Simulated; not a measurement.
Single-point calculation, with input and output: SO$_{2}$

- system: SO$_{2}$
- method: RKS PBE-D4/def2-TZVPPD

The input adds 3 ghost centres (basis functions without nuclei or electrons, not drawn) at the places of a partner molecule, so the energy is that in the basis of the pair. The geometry: rigid move from PBE0-D4/def2-TZVP.

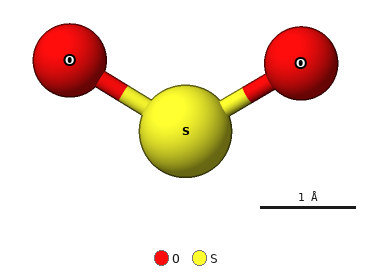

Fig. 1: The structure (ball-and-stick view, seen on its broad side). Bond lengths as drawn: O–S 1.43 Å.

Summary

```csv
quantity,value
outcome,converged
total energy,−14922.8930 eV
mean-field energy,−14922.8493 eV
dispersion energy,−0.0438 eV
SCF solution under orbital rotations,stable
hardware,"4 threads of Arm Neoverse V1, 23 GiB of memory available, shared host"
wall time,1.2 s (CPU time 4.3 s)
peak memory,0.44 GiB
```

Input file
```yaml
crystal:
  periodic: [false, false, false]
  atoms:
    - {symbol: O, position_ang: [-1.146543, -0.186757, 2.276230]}
    - {symbol: S, position_ang: [0.151995, -0.741829, 2.037919]}
    - {symbol: O, position_ang: [1.294344, 0.105637, 2.204696]}
basis:
  gaussian:
    orbitals: "def2-TZVPPD.json"
    ghost_atoms:
      - {symbol: C, position_ang: [-0.095272, 0.267706, -2.047014]}
      - {symbol: N, position_ang: [0.005094, -0.297670, -1.057355]}
      - {symbol: H, position_ang: [-0.189234, 0.796961, -2.971151]}
hamiltonian: {xc: pbe, dispersion: d4}
```

Launch command:
```bash
dft run in.yaml --threads 4 --pin off --events-out ev --progress --plain --max-ram 9574MiB
```

Output
```
Functional definition: PBE
  name "PBE"
  cite "Perdew, Burke & Ernzerhof, Phys. Rev. Lett. 77, 3865 (1996) doi:10.1103/PhysRevLett.77.3865"
  parent pbe
  parameter kappa = 0.804
  parameter beta = 0.06672455060314922
  exchange = pbe_x(kappa = kappa, mu = beta*pi^2/3)
  correlation = pbe_c(beta = beta)
1071 factors; their error is unknown
mean field evaluation 1: about -14912.5942 eV, gradient 8.0e1 eV
mean field evaluation 2: about -14849.3643 eV, gradient 2.0e2 eV
mean field evaluation 4: about -14922.7816 eV, gradient 6.1e0 eV
mean field evaluation 8: about -14922.8565 eV, gradient 3.0e-2 eV
mean field -14922.84921027 eV, -548.4045934068 hartree, gradient 2.5e-5 eV, S^2 0.000000; 0 other end points of the search recorded, 0 dependent functions left out
reference -14922.84925745 eV, -548.4045951407 hartree; 16, 16 occupied and 206, 206 virtual orbitals, 1071 factors
Total energy: -14922.89301239 eV, -548.4062031051 hartree
```
